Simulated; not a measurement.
Single-point calculation of CoSi

The run: single-point calculation of CoSi (P2₁3, 8 atoms in the cell). Method and program: DFT, PBE, plane waves, PAW, no spin polarisation.

The structure derives from an entry of the Crystallography Open Database. Figures and captions count atoms from 1; the log counts them from 0 in places.

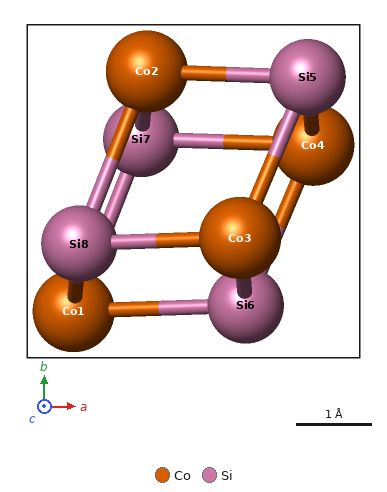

*The structure as given in the input (ball-and-stick view of the cell of the calculation, along the c axis; atoms are numbered from 1 in the order of the input). An atom can appear more than once, as a periodic image.*

Near neighbours in the periodic cell (some may lie outside the picture): Co has 7 Si at 2.28 to 2.47 Å; Si has 7 Co at 2.28 to 2.47 Å.

The input:
```yaml
crystal:
  lattice:
    - [4.438, 0.0, 0.0]
    - [0.0, 4.438, 0.0]
    - [0.0, 0.0, 4.438]
  atoms:
    - { symbol: Co, position: [0.14, 0.14, 0.14] }
    - { symbol: Co, position: [0.36, 0.86, 0.64] }
    - { symbol: Co, position: [0.64, 0.36, 0.86] }
    - { symbol: Co, position: [0.86, 0.64, 0.36] }
    - { symbol: Si, position: [0.843, 0.843, 0.843] }
    - { symbol: Si, position: [0.657, 0.157, 0.343] }
    - { symbol: Si, position: [0.343, 0.657, 0.157] }
    - { symbol: Si, position: [0.157, 0.343, 0.657] }
basis:
  ecutwfc: 420
  ecutrho_ratio: 6
kpoints:
  mp_grid: { grid: [5, 5, 5] }
hamiltonian:
  xc: pbe
scf:
  occupations: { method: gaussian, width: 0.1 }
  lower_state_search: "off"
output:
  forces: true
  eigenvalues: true
  stress: true
```

Run on 2 threads of Intel Xeon @ 2.50GHz (Skylake/Cascade Lake), 192 GiB of memory available, shared host.

Command:
```bash
dft run input.yaml --threads 2 --pin off --max-ram 5120MiB --backend cpu --events-out ev --progress --plain --runs-dir out
```

Output:
```
Engine: dft, x86_64-unknown-linux-gnu
Pseudopotentials: kind: paw
Pseudopotential: Co, paw, valence charge 17, recommended cutoff 420 eV (normal), Co.paw
Pseudopotential: Si, paw, valence charge 4, recommended cutoff 420 eV (normal), Si.paw
Functional definition: PBE
  parameter kappa = 0.804
  parameter beta = 0.06672455060314922
  exchange = pbe_x(kappa = kappa, mu = beta*pi^2/3)
  correlation = pbe_c(beta = beta)
Crystal: 8 atoms, lattice volume = 87.410 Å³
Basis set: ecut = 420 eV, 1743 PW (Γ), exchange–correlation on 80×80×80 points (8 copies of the dense FFT grid, shifted against one another)
Bands: 51, of which v1, the nominal top of the filled ones, is band 42 counted from 1 (41 counted from 0)
Symmetry: 12 space group operations
Space group: P213 (ITA 198), of the structure as read, at distance tolerance 4.4e-5 Å
k-points: 11 of 125 (time reversal used)
Non-local potential: Co, projectors of the file, l = 0: 3, l = 1: 2, l = 2: 3, l = 3: 1
Non-local potential: Si, projectors of the file, l = 0: 2, l = 1: 2, l = 2: 2
PAW form: soft (Blöchl's): semilocal exchange-correlation on the pseudo side does not see the compensation charge
PAW one-centre angular grid: Co, 590 points (default); XC on 64 Gauss nodes
PAW one-centre angular grid: Si, 110 points (default); XC on 64 Gauss nodes
Initial density: superposition of atomic densities (neutral atoms: chi_scale 0, normalization atom), corrected by the library's trained network
Initial wavefunctions: pseudopotential atomic-orbital guess
Functional: x = pbe(κ = 0.804, μ = 0.2195149727645171), c = pbe(β = 0.06672455060314922)
SCF iter   1: F=—  HF=-23052.674984 eV  |F-HF|=—  |Δ(HF+E_count)|=         —  Δρ=7.53e-3  dr2=1.04e-2  ethr=1.77e-3  ⟨swp⟩=7.0  Hψ=2194  notcnv=0  defer=1
preconditioner: auto → Kerker (q_TF=auto, 2.710 Å⁻¹)  [metal: Δε(μ)=0.095 eV  Ē_g=6.649 eV  σ=0.100 eV  W_gap=0.49  n_scr=26 (ndim 8)  ℏωp=28.6 eV  f_vac=0.000  D(μ)=1.63/eV (n_scr^D=6)]
SCF iter   2: F=—  HF=-23052.671444 eV  |F-HF|=—  |Δ(HF+E_count)|=   3.54e-3  Δρ=3.15e-3  dr2=2.39e-3  ethr=1.24e-5  ⟨swp⟩=2.0  Hψ=887  notcnv=0  defer=2
SCF iter   3: F=—  HF=-23052.671085 eV  |F-HF|=—  |Δ(HF+E_count)|=   3.59e-4  Δρ=8.72e-4  dr2=2.83e-4  ethr=2.85e-6  ⟨swp⟩=2.1  Hψ=723  notcnv=0  defer=2
SCF iter   4: F=—  HF=-23052.671088 eV  |F-HF|=—  |Δ(HF+E_count)|=   3.46e-6  Δρ=3.00e-4  dr2=3.92e-5  ethr=3.37e-7  ⟨swp⟩=2.0  Hψ=692  notcnv=0  defer=2
SCF iter   5: F=—  HF=-23052.671106 eV  |F-HF|=—  |Δ(HF+E_count)|=   1.77e-5  Δρ=5.17e-5  dr2=1.98e-6  ethr=4.67e-8  ⟨swp⟩=2.2  Hψ=738  notcnv=0  defer=2
SCF iter   6: F=—  HF=-23052.671106 eV  |F-HF|=—  |Δ(HF+E_count)|=   4.38e-7  Δρ=1.46e-5  dr2=1.52e-7  ethr=2.36e-9  ⟨swp⟩=2.3  Hψ=708  notcnv=0  defer=2
SCF iter   7: F=-23052.671106 eV  HF=-23052.671106 eV  |F-HF|=1.08e-8  |Δ(HF+E_count)|=   1.69e-8  Δρ=3.75e-6  dr2=9.62e-9  ethr=1.19e-10  ⟨swp⟩=8.5  Hψ=2220  notcnv=0
SCF 1 converged in 7 iterations: F = -23052.671106 eV  dr2 = 9.62e-9
  greatest PAW one-centre occupation: 1.000 electrons in one spin orbital (limit 2), on the Co atom at site 1 (counted from 0), in its partial waves of l = 1
```

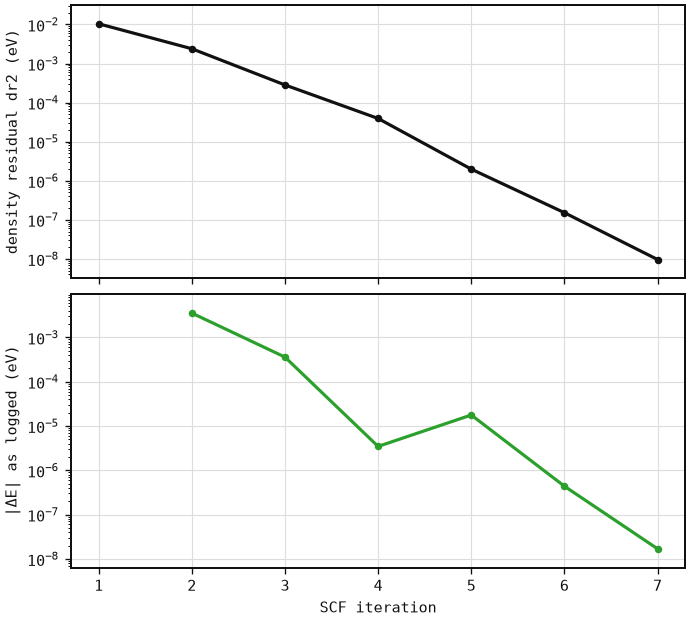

*Convergence of the self-consistent field: density residual dr2 and size of the energy change against the SCF iteration.*

The residual falls at every step.

```
SCF converged after 7 iterations
Free energy (F): -23052.671106 eV
Harris-Foulkes:  -23052.671106 eV  (|F-HF|=1.08e-8)
Internal energy: -23052.661985 eV  (E = F + TS)
E sigma→0 (E₀):  -23052.666545 eV
Entropy (-TS):   -0.009121 eV (-1.140 meV/atom)
Fermi energy:    16.634045 eV
--- Per-component energies (eV) ---
  E_band       = -953.237539
  E_kinetic    = 2009.787320
  E_local      = -14252.611102  (includes V_loc(G=0)·N_el)
  E_nonlocal   = 1921.643467
  E_hartree    = 6185.706297
  E_xc         = -869.366464
  E_vxc        = -1025.147094  (∫ρ·V_xc dr)
  E_paw        = -8118.668784  (= ΣΔE_a)
  E_vpaw       = -1978.336683  (= ΣTr[D̂ρ^β])
  E_aug_tail   = 0.000083  (compensation charges beyond the density's cutoff)
  E_ewald      = -9929.152802
  E_smearing   = -0.009121  (= −TS)
  E_closure    = 0.000000  (closes the sum)
  Σ components = -23052.671106   (vs F -23052.671106, Δ=0.00e0)
--- Forces (eV/Å), atoms counted from 1 ---
  atom   1  Co     0.15256187     0.15256187     0.15256187
  atom   2  Co    -0.15256187    -0.15256187     0.15256187
  atom   3  Co     0.15256187    -0.15256187    -0.15256187
  atom   4  Co    -0.15256187     0.15256187    -0.15256187
  atom   5  Si    -0.02069395    -0.02069395    -0.02069395
  atom   6  Si     0.02069395     0.02069395    -0.02069395
  atom   7  Si    -0.02069395     0.02069395     0.02069395
  atom   8  Si     0.02069395    -0.02069395     0.02069395
  max |Σ_I F_I| component: 1.11e-16 eV/Å
--- Stress (GPa, compression-positive) ---
       -0.280613      -0.000000       0.000000
       -0.000000      -0.280613       0.000000
        0.000000       0.000000      -0.280613
  P = ⅓ Tr σ = -0.2806 GPa (-2.806 kbar)
--- Band table (eV; the first three rows and the last of 11) ---
  k-point 0: bands = ["-78.2195", "-78.2078", "-78.2078", "-78.2078", "-41.5997", "-41.5997", "-41.5997", "-41.5580", "-41.5312", "-41.5312", "-41.5312", "-41.4941", "-41.4941", "-41.4788", "-41.4788", "-41.4788", "2.9258", "8.4201", "8.4201", "8.4201", "11.1154", "11.1154", "11.1154", "12.8429", "12.8429", "12.8429", "13.3951", "13.5054", "13.5054", "13.8313", "13.8313", "13.8313", "14.2638", "14.2638", "14.2638", "15.7066", "15.7066", "15.7066", "15.8420", "15.8420", "16.6067", "16.6067", "16.6067", "19.0798", "19.0798", "19.0798", "19.5391", "19.5391", "20.1444", "20.1444", "20.1444"]
  k-point 1: bands = ["-78.2186", "-78.2101", "-78.2075", "-78.2066", "-41.6050", "-41.6010", "-41.5907", "-41.5610", "-41.5397", "-41.5345", "-41.5186", "-41.4933", "-41.4906", "-41.4816", "-41.4813", "-41.4779", "3.2223", "7.0485", "8.6061", "9.2737", "10.5256", "11.2809", "11.8069", "12.1768", "12.3198", "13.1402", "13.5631", "13.6147", "13.7756", "13.8041", "13.8673", "13.8888", "14.2025", "14.2141", "14.5760", "15.4187", "15.5547", "15.7715", "15.8448", "15.9467", "16.3315", "16.4979", "17.1707", "18.3561", "18.4531", "18.7159", "18.9678", "19.9980", "20.5024", "20.5324", "21.0035"]
  k-point 2: bands = ["-78.2163", "-78.2132", "-78.2069", "-78.2064", "-41.6061", "-41.6040", "-41.5797", "-41.5689", "-41.5425", "-41.5400", "-41.5049", "-41.4941", "-41.4865", "-41.4846", "-41.4843", "-41.4797", "4.0879", "5.4368", "9.1198", "9.6725", "10.5094", "11.2282", "11.4380", "11.7120", "12.8350", "12.9079", "13.4006", "13.7094", "13.7885", "13.8046", "13.8771", "13.9229", "14.2424", "14.5074", "14.7135", "15.0420", "15.5314", "15.6315", "15.8974", "15.9520", "16.1695", "16.2378", "17.5084", "17.8080", "18.0689", "18.1811", "20.1305", "20.6134", "20.9031", "21.0311", "21.4571"]
  k-point 10: bands = ["-78.2125", "-78.2118", "-78.2094", "-78.2089", "-41.5978", "-41.5959", "-41.5889", "-41.5862", "-41.5321", "-41.5291", "-41.5187", "-41.5151", "-41.4815", "-41.4801", "-41.4761", "-41.4751", "6.1315", "6.7486", "7.3553", "7.8552", "9.1943", "9.6702", "10.4679", "10.8924", "13.2509", "13.4135", "13.4732", "13.6366", "13.7220", "13.8790", "13.9455", "13.9465", "14.9381", "15.1457", "15.1557", "15.2526", "15.3050", "15.3779", "15.4131", "15.4898", "16.2603", "16.3357", "16.6791", "16.8108", "20.1923", "20.9900", "21.1231", "21.8169", "21.8232", "22.2055", "22.6739"]
```

Summary:

| quantity | value |
| --- | --- |
| outcome | converged |
| space group (tolerance 0.01 Å) | P2₁3 (198) |
| electrons treated | 84 |
| free energy | −23052.6711 eV |
| Fermi energy | 16.634 eV |
| gap on the k-point mesh | none (metallic) |
| pressure | −0.28 GPa |
| largest force (length of the vector) | 0.264 eV/Å |
| wall time | 3.8 s (CPU time 6.9 s) |
| peak memory | 0.42 GiB |

Settings chosen away from the usual ones: scf.lower_state_search set to off; kpoints.mp_grid.grid set to [5, 5, 5] (from [8, 8, 8]); basis.ecutrho_ratio set to 6. These settings are looser than, or depart from, a standard set-up, so the numbers are not reference values for this system. The run has no spin polarisation, so a magnetic state may lie lower.
